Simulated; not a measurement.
# Preparing BaTiO3 (R3m) as a host crystal, part 2 of 4

Aim: the runs on the perfect crystal BaTiO3 (R3m) that a defect calculation needs first.

Plane-wave PAW DFT, PBEsol; relaxation of the host's cell and atoms; PAW set soft_1 (the session's first sound run).

So far: Set-up; Host cell relaxation.

## (3) Defect free supercell relaxed in its symmetry

This step: plane-wave PAW DFT, PBEsol; relaxation of the defect-free supercell in its symmetry; PAW set soft_1.

System of this step: BaTiO3 (R3m). Symmetry: R3m, No. 160, trigonal system. Conventional cell: a = 5.635 Å, b = 5.635 Å, c = 6.926 Å, α = 90.00°, β = 90.00°, γ = 120.00°. Ba has 12 O at 2.76 to 2.89 Å nearest. Ti has 6 O at 1.88 to 2.12 Å nearest. Nearest to O lie 2 Ti at 1.88 to 2.12 Å and 4 Ba at 2.76 to 2.89 Å. Farther neighbours and most contacts between anions are not listed.

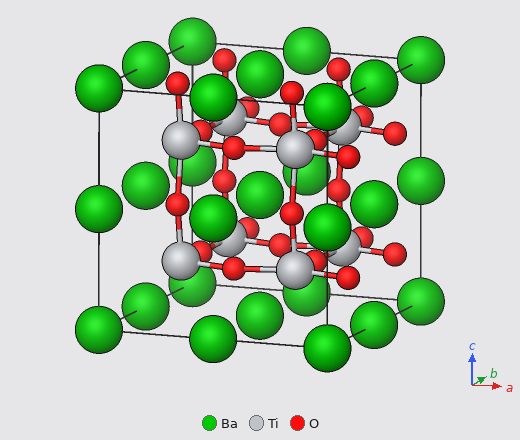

The cell of this step (barium green, titanium light grey, oxygen red). Some periodic images of atoms are drawn too.

File pristine.symmetric/input.yaml:

```yaml
crystal:
  lattice:
    - [5.6352018063, 3.2534852469, 4.6171863053]
    - [-5.6352018063, 3.2534852469, 4.6171863053]
    - [0.0, -6.5069705926, 4.6171862357]
  atoms:
    - { symbol: Ba, position: [0.0002253305, 0.0002253305, 0.0002253305] }
    - { symbol: Ti, position: [0.255726656, 0.255726656, 0.255726656] }
    - { symbol: O, position: [0.2442421331, 0.4911142474, 0.2442421331] }
    - { symbol: O, position: [0.2442421331, 0.2442421331, 0.4911142474] }
    - { symbol: O, position: [0.4911142474, 0.2442421331, 0.2442421331] }
    - { symbol: Ba, position: [0.0002253305, 0.0002253305, 0.5002253305] }
    - { symbol: Ti, position: [0.255726656, 0.255726656, 0.755726656] }
    - { symbol: O, position: [0.2442421331, 0.4911142474, 0.7442421331] }
    - { symbol: O, position: [0.2442421331, 0.2442421331, 0.9911142474] }
    - { symbol: O, position: [0.4911142474, 0.2442421331, 0.7442421331] }
    - { symbol: Ba, position: [0.0002253305, 0.5002253305, 0.0002253305] }
    - { symbol: Ti, position: [0.255726656, 0.755726656, 0.255726656] }
    - { symbol: O, position: [0.2442421331, 0.9911142474, 0.2442421331] }
    - { symbol: O, position: [0.2442421331, 0.7442421331, 0.4911142474] }
    - { symbol: O, position: [0.4911142474, 0.7442421331, 0.2442421331] }
    - { symbol: Ba, position: [0.0002253305, 0.5002253305, 0.5002253305] }
    - { symbol: Ti, position: [0.255726656, 0.755726656, 0.755726656] }
    - { symbol: O, position: [0.2442421331, 0.9911142474, 0.7442421331] }
    - { symbol: O, position: [0.2442421331, 0.7442421331, 0.9911142474] }
    - { symbol: O, position: [0.4911142474, 0.7442421331, 0.7442421331] }
    - { symbol: Ba, position: [0.5002253305, 0.0002253305, 0.0002253305] }
    - { symbol: Ti, position: [0.755726656, 0.255726656, 0.255726656] }
    - { symbol: O, position: [0.7442421331, 0.4911142474, 0.2442421331] }
    - { symbol: O, position: [0.7442421331, 0.2442421331, 0.4911142474] }
    - { symbol: O, position: [0.9911142474, 0.2442421331, 0.2442421331] }
    - { symbol: Ba, position: [0.5002253305, 0.0002253305, 0.5002253305] }
    - { symbol: Ti, position: [0.755726656, 0.255726656, 0.755726656] }
    - { symbol: O, position: [0.7442421331, 0.4911142474, 0.7442421331] }
    - { symbol: O, position: [0.7442421331, 0.2442421331, 0.9911142474] }
    - { symbol: O, position: [0.9911142474, 0.2442421331, 0.7442421331] }
    - { symbol: Ba, position: [0.5002253305, 0.5002253305, 0.0002253305] }
    - { symbol: Ti, position: [0.755726656, 0.755726656, 0.255726656] }
    - { symbol: O, position: [0.7442421331, 0.9911142474, 0.2442421331] }
    - { symbol: O, position: [0.7442421331, 0.7442421331, 0.4911142474] }
    - { symbol: O, position: [0.9911142474, 0.7442421331, 0.2442421331] }
    - { symbol: Ba, position: [0.5002253305, 0.5002253305, 0.5002253305] }
    - { symbol: Ti, position: [0.755726656, 0.755726656, 0.755726656] }
    - { symbol: O, position: [0.7442421331, 0.9911142474, 0.7442421331] }
    - { symbol: O, position: [0.7442421331, 0.7442421331, 0.9911142474] }
    - { symbol: O, position: [0.9911142474, 0.7442421331, 0.7442421331] }
basis:
  ecutwfc: 420
  xc_grid: 2
hamiltonian:
  xc: pbesol
  pseudopotentials: { kind: paw, paw: { folder: soft_1 }, xc_functional: pbe }
kpoints:
  mp_grid: { grid: [1, 1, 1] }
scf:
  occupations: { method: fermi_dirac, width: 0.01 }
  max_iter: 100
  lower_state_search: "off"
output:
  forces: true
relax:
  f_tol: 0.015
  max_steps: 60
  escape_saddle: false
checkpoint:
  write: "../pristine.symmetric.run"
  compress: false
  write_wavefunctions: false
  write_every: 100000
```

The run is started by

```bash
> dft run input.yaml --threads 4 --pin off --max-ram 17899MiB --backend cpu --events-out ev --progress --plain --runs-dir out
```

Numbers of over 12 decimals in the logs are rounded to 6 here.

The program printed:

```text
[...]
Crystal: 40 atoms, lattice volume = 507.910 Å³
Basis set: ecut = 420 eV, 9861 PW (Γ), exchange–correlation on 108×108×108 points (8 copies of the dense FFT grid, shifted against one another)
Bands: 200, of which v1, the nominal top of the filled ones, is band 160 counted from 1 (159 counted from 0)
Symmetry: 48 space group operations
[...]
k-points: 1
[...]
SCF iter   1: F=—  HF=-80220.667614 eV  |F-HF|=—  |Δ(HF+E_count)|=         —  Δρ=5.50e-2  dr2=1.61e1  ethr=3.10e-3  ⟨swp⟩=6.0  Hψ=770  notcnv=0  defer=3
[...]
SCF iter   7: F=-80217.188660 eV  HF=-80217.188660 eV  |F-HF|=5.20e-8  |Δ(HF+E_count)|=   3.43e-6  Δρ=1.01e-5  dr2=3.07e-7  ethr=1.76e-9  ⟨swp⟩=3.0  Hψ=524  notcnv=0
SCF 1 converged in 7 iterations: F = -80217.188660 eV  dr2 = 3.07e-7
[...]
relax step   1: F+E_penalty+E_count = -80217.18866029 eV  Δ(F+E_penalty+E_count) = +0.000e0 eV  max|allowed force component| = 2.298e0 eV/Å  Δτ_max = 0.0000 Å  (7 SCF iters, dr2 threshold 5.63e-6 eV, accepted)
[...]
relax step   2: F+E_penalty+E_count = -80218.22913938 eV  Δ(F+E_penalty+E_count) = -1.040e0 eV  max|allowed force component| = 1.402e0 eV/Å  Δτ_max = 0.0661 Å  (6 SCF iters, dr2 threshold 1.00e-4 eV, accepted)
relax step   3: F+E_penalty+E_count = -80216.70965281 eV  Δ(F+E_penalty+E_count) = +1.519e0 eV  max|allowed force component| = 2.690e0 eV/Å  Δτ_max = 0.1632 Å  (6 SCF iters, dr2 threshold 1.00e-4 eV, rejected (line search))
relax step   4: F+E_penalty+E_count = -80218.90334485 eV  Δ(F+E_penalty+E_count) = -6.742e-1 eV  max|allowed force component| = 2.479e-1 eV/Å  Δτ_max = 0.0427 Å  (8 SCF iters, accepted)
relax step   5: F+E_penalty+E_count = -80218.87019735 eV  Δ(F+E_penalty+E_count) = +3.315e-2 eV  max|allowed force component| = 3.768e-1 eV/Å  Δτ_max = 0.0740 Å  (6 SCF iters, dr2 threshold 3.84e-6 eV, rejected (line search))
relax step   6: F+E_penalty+E_count = -80218.94766119 eV  Δ(F+E_penalty+E_count) = -4.432e-2 eV  max|allowed force component| = 2.126e-2 eV/Å  Δτ_max = 0.0336 Å  (6 SCF iters, accepted)
relax step   7: F+E_penalty+E_count = -80218.94765190 eV  Δ(F+E_penalty+E_count) = +9.283e-6 eV  max|allowed force component| = 4.288e-2 eV/Å  Δτ_max = 0.0023 Å  (6 SCF iters, rejected (line search))
SCF iter   1: F=—  HF=-80218.948300 eV  |F-HF|=—  |Δ(HF+E_count)|=         —  Δρ=2.38e-4  dr2=3.15e-4  ethr=4.97e-7  ⟨swp⟩=2.0  Hψ=364  notcnv=0  defer=34
[...]
SCF iter   6: F=-80218.947950 eV  HF=-80218.947950 eV  |F-HF|=1.02e-10  |Δ(HF+E_count)|=   1.09e-9  Δρ=2.45e-7  dr2=4.06e-10  ethr=1.90e-12  ⟨swp⟩=1.0  Hψ=490  notcnv=0
SCF 8 converged in 6 iterations: F = -80218.947950 eV  dr2 = 4.06e-10
relax step   8: F+E_penalty+E_count = -80218.94794968 eV  Δ(F+E_penalty+E_count) = -2.885e-4 eV  max|allowed force component| = 4.809e-3 eV/Å  Δτ_max = 0.0011 Å  (6 SCF iters, accepted)
SCF converged after 6 iterations
Free energy (F): -80218.947950 eV
[...]
Internal energy: -80218.947950 eV  (E = F + TS)
E sigma→0 (E₀):  -80218.947950 eV
Fermi energy:    11.732144 eV
[...]
--- Forces (eV/Å), atoms counted from 1 ---
  atom   1  Ba     0.00000000     0.00000000    -0.00480834
  atom   2  Ti    -0.00000000     0.00000000    -0.00388669
  atom   3  O      0.00126664    -0.00073129     0.00289879
  atom   4  O      0.00000000     0.00146259     0.00289879
  atom   5  O     -0.00126664    -0.00073129     0.00289879
  atom   6  Ba     0.00000000     0.00000000    -0.00480834
  atom   7  Ti    -0.00000000     0.00000000    -0.00388669
  atom   8  O      0.00126664    -0.00073129     0.00289879
  atom   9  O      0.00000000     0.00146259     0.00289879
  atom  10  O     -0.00126664    -0.00073129     0.00289879
  atom  11  Ba     0.00000000     0.00000000    -0.00480834
  atom  12  Ti    -0.00000000     0.00000000    -0.00388669
  atom  13  O      0.00126664    -0.00073129     0.00289879
  atom  14  O      0.00000000     0.00146259     0.00289879
  atom  15  O     -0.00126664    -0.00073129     0.00289879
  atom  16  Ba     0.00000000     0.00000000    -0.00480834
  atom  17  Ti    -0.00000000     0.00000000    -0.00388669
  atom  18  O      0.00126664    -0.00073129     0.00289879
  atom  19  O      0.00000000     0.00146259     0.00289879
  atom  20  O     -0.00126664    -0.00073129     0.00289879
  atom  21  Ba     0.00000000     0.00000000    -0.00480834
  atom  22  Ti    -0.00000000     0.00000000    -0.00388669
  atom  23  O      0.00126664    -0.00073129     0.00289879
  atom  24  O      0.00000000     0.00146259     0.00289879
  atom  25  O     -0.00126664    -0.00073129     0.00289879
  atom  26  Ba     0.00000000     0.00000000    -0.00480834
  atom  27  Ti    -0.00000000     0.00000000    -0.00388669
  atom  28  O      0.00126664    -0.00073129     0.00289879
  atom  29  O      0.00000000     0.00146259     0.00289879
  atom  30  O     -0.00126664    -0.00073129     0.00289879
  atom  31  Ba     0.00000000     0.00000000    -0.00480834
  atom  32  Ti    -0.00000000     0.00000000    -0.00388669
  atom  33  O      0.00126664    -0.00073129     0.00289879
  atom  34  O      0.00000000     0.00146259     0.00289879
  atom  35  O     -0.00126664    -0.00073129     0.00289879
  atom  36  Ba     0.00000000     0.00000000    -0.00480834
  atom  37  Ti    -0.00000000     0.00000000    -0.00388669
  atom  38  O      0.00126664    -0.00073129     0.00289879
  atom  39  O      0.00000000     0.00146259     0.00289879
  atom  40  O     -0.00126664    -0.00073129     0.00289879
  max |Σ_I F_I| component: 1.07e-5 eV/Å
--- Relaxed structure (8 steps of the walk, 5 accepted, 0 SCFs on fresh bases) ---
  F+E_penalty+E_count = -80218.94794968 eV   max|allowed force component| = 4.809e-3 eV/Å
  atoms:
    - { symbol: Ba, position: [0.004515, 0.004515, 0.004515] }
    - { symbol: Ti, position: [0.263530, 0.263530, 0.263530] }
    - { symbol: O, position: [0.239214, 0.489078, 0.239214] }
    - { symbol: O, position: [0.239214, 0.239214, 0.489078] }
    - { symbol: O, position: [0.489078, 0.239214, 0.239214] }
    - { symbol: Ba, position: [0.004515, 0.004515, 0.504515] }
    - { symbol: Ti, position: [0.263530, 0.263530, 0.763530] }
    - { symbol: O, position: [0.239214, 0.489078, 0.739214] }
    - { symbol: O, position: [0.239214, 0.239214, 0.989078] }
    - { symbol: O, position: [0.489078, 0.239214, 0.739214] }
    - { symbol: Ba, position: [0.004515, 0.504515, 0.004515] }
    - { symbol: Ti, position: [0.263530, 0.763530, 0.263530] }
    - { symbol: O, position: [0.239214, 0.989078, 0.239214] }
    - { symbol: O, position: [0.239214, 0.739214, 0.489078] }
    - { symbol: O, position: [0.489078, 0.739214, 0.239214] }
    - { symbol: Ba, position: [0.004515, 0.504515, 0.504515] }
    - { symbol: Ti, position: [0.263530, 0.763530, 0.763530] }
    - { symbol: O, position: [0.239214, 0.989078, 0.739214] }
    - { symbol: O, position: [0.239214, 0.739214, 0.989078] }
    - { symbol: O, position: [0.489078, 0.739214, 0.739214] }
    - { symbol: Ba, position: [0.504515, 0.004515, 0.004515] }
    - { symbol: Ti, position: [0.763530, 0.263530, 0.263530] }
    - { symbol: O, position: [0.739214, 0.489078, 0.239214] }
    - { symbol: O, position: [0.739214, 0.239214, 0.489078] }
    - { symbol: O, position: [0.989078, 0.239214, 0.239214] }
    - { symbol: Ba, position: [0.504515, 0.004515, 0.504515] }
    - { symbol: Ti, position: [0.763530, 0.263530, 0.763530] }
    - { symbol: O, position: [0.739214, 0.489078, 0.739214] }
    - { symbol: O, position: [0.739214, 0.239214, 0.989078] }
    - { symbol: O, position: [0.989078, 0.239214, 0.739214] }
    - { symbol: Ba, position: [0.504515, 0.504515, 0.004515] }
    - { symbol: Ti, position: [0.763530, 0.763530, 0.263530] }
    - { symbol: O, position: [0.739214, 0.989078, 0.239214] }
    - { symbol: O, position: [0.739214, 0.739214, 0.489078] }
    - { symbol: O, position: [0.989078, 0.739214, 0.239214] }
    - { symbol: Ba, position: [0.504515, 0.504515, 0.504515] }
    - { symbol: Ti, position: [0.763530, 0.763530, 0.763530] }
    - { symbol: O, position: [0.739214, 0.989078, 0.739214] }
    - { symbol: O, position: [0.739214, 0.739214, 0.989078] }
    - { symbol: O, position: [0.989078, 0.739214, 0.739214] }
```

It took 16 s on 4 threads of Arm Neoverse V1, shared host; peak memory 0.66 GiB.

Step by step:

| step | energy less that of the first step (eV) | largest force component (eV/Å) |
| --- | --- | --- |
| 1 | 0.0000 | 2.2981 |
| 2 | -1.0405 | 1.4024 |
| 3 | 0.4790 | 2.6896 |
| 4 | -1.7147 | 0.2479 |
| 5 | -1.6815 | 0.3768 |
| 6 | -1.7590 | 0.0213 |
| 7 | -1.7590 | 0.0429 |
| 8 | -1.7593 | 0.0048 |

Relaxation steps 3, 5, 7 were tried and not accepted.

Forces are held to the 48 operations that the run works with; a distortion that breaks them can't arise in this run.

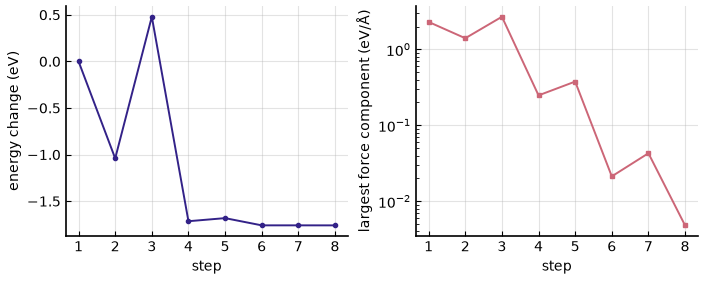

Energy and largest force along the relaxation.

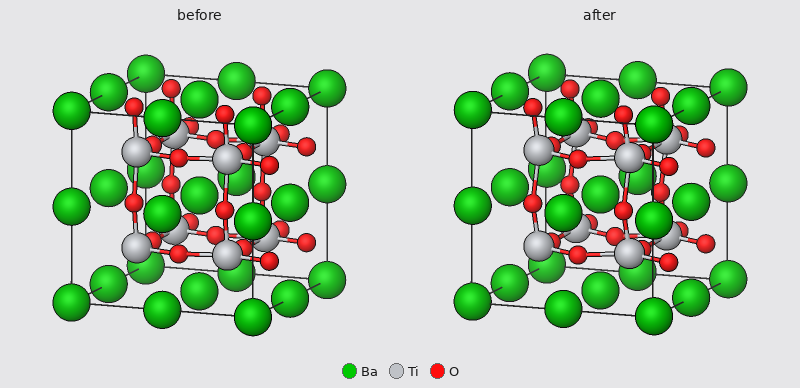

Before and after, at one scale.

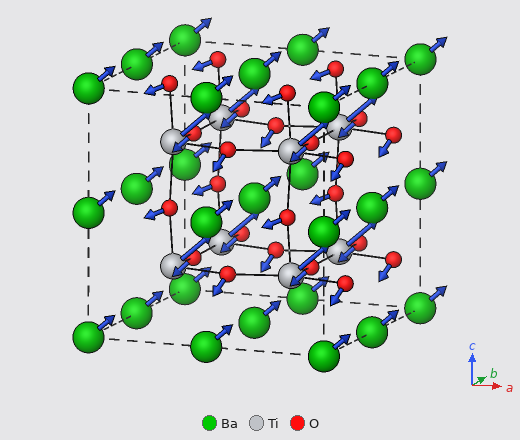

Displacements in the relaxation, exaggerated; the longest in the cell stands for 0.11 Å. Some periodic images of atoms are drawn too.

The atoms that moved most (Å):

| atom | dx | dy | dz | length |
| --- | --- | --- | --- | --- |
| Ti27 | 0.000 | 0.000 | 0.108 | 0.108 |
| Ti17 | 0.000 | 0.000 | 0.108 | 0.108 |
| Ti37 | 0.000 | 0.000 | 0.108 | 0.108 |
| Ti12 | 0.000 | 0.000 | 0.108 | 0.108 |
| Ti22 | 0.000 | 0.000 | 0.108 | 0.108 |
| Ti2 | 0.000 | 0.000 | 0.108 | 0.108 |
| Ti32 | 0.000 | 0.000 | 0.108 | 0.108 |
| Ti7 | 0.000 | 0.000 | 0.108 | 0.108 |

The relaxed structure:

```xyz
40
Lattice="5.6352 3.2535 4.6172 -5.6352 3.2535 4.6172 0.0000 -6.5070 4.6172" Properties=species:S:1:pos:R:3 pbc="T T T"
Ba    0.0000    0.0000    0.0625
Ti    0.0000    0.0000    3.6503
O    -1.4080    0.8129    4.4672
O     0.0000   -1.6259    4.4672
O     1.4080    0.8129    4.4672
Ba    0.0000   -3.2535    2.3711
Ti    0.0000   -3.2535    5.9589
O    -1.4080   -2.4406    6.7757
O     0.0000   -4.8793    6.7757
O     1.4080   -2.4406    6.7757
Ba   -2.8176    1.6267    2.3711
Ti   -2.8176    1.6267    5.9589
O    -4.2256    2.4397    6.7757
O    -2.8176    0.0009    6.7757
O    -1.4096    2.4397    6.7757
Ba   -2.8176   -1.6267    4.6797
Ti   -2.8176   -1.6267    8.2675
O    -4.2256   -0.8138    9.0843
O    -2.8176   -3.2526    9.0843
O    -1.4096   -0.8138    9.0843
Ba    2.8176    1.6267    2.3711
Ti    2.8176    1.6267    5.9589
O     1.4096    2.4397    6.7757
O     2.8176    0.0009    6.7757
O     4.2256    2.4397    6.7757
Ba    2.8176   -1.6267    4.6797
Ti    2.8176   -1.6267    8.2675
O     1.4096   -0.8138    9.0843
O     2.8176   -3.2526    9.0843
O     4.2256   -0.8138    9.0843
Ba    0.0000    3.2535    4.6797
Ti    0.0000    3.2535    8.2675
O    -1.4080    4.0664    9.0843
O     0.0000    1.6276    9.0843
O     1.4080    4.0664    9.0843
Ba    0.0000    0.0000    6.9883
Ti    0.0000    0.0000   10.5761
O    -1.4080    0.8129   11.3929
O     0.0000   -1.6259   11.3929
O     1.4080    0.8129   11.3929
```

The relaxation ends 44 meV an atom lower, with a largest force component of 0.0048 eV/Å.

(Continued in part 3 of 4.)

[Logs are printed without paths, hosts, clocks, repeated set-up lines and the standing remarks that a program may print on its own settings, such as how far it seeks lower states.]

[Hosts, paths, dates, database ids (printed as entryN), source tags and the programs' standing remarks are cut or masked in the printed files.]

[Runs of the host that timed out are not shown.]

[For some hosts the program warned that the k-mesh of the response run may be too coarse for force constants and the static dielectric constant; such warnings are not always shown.]
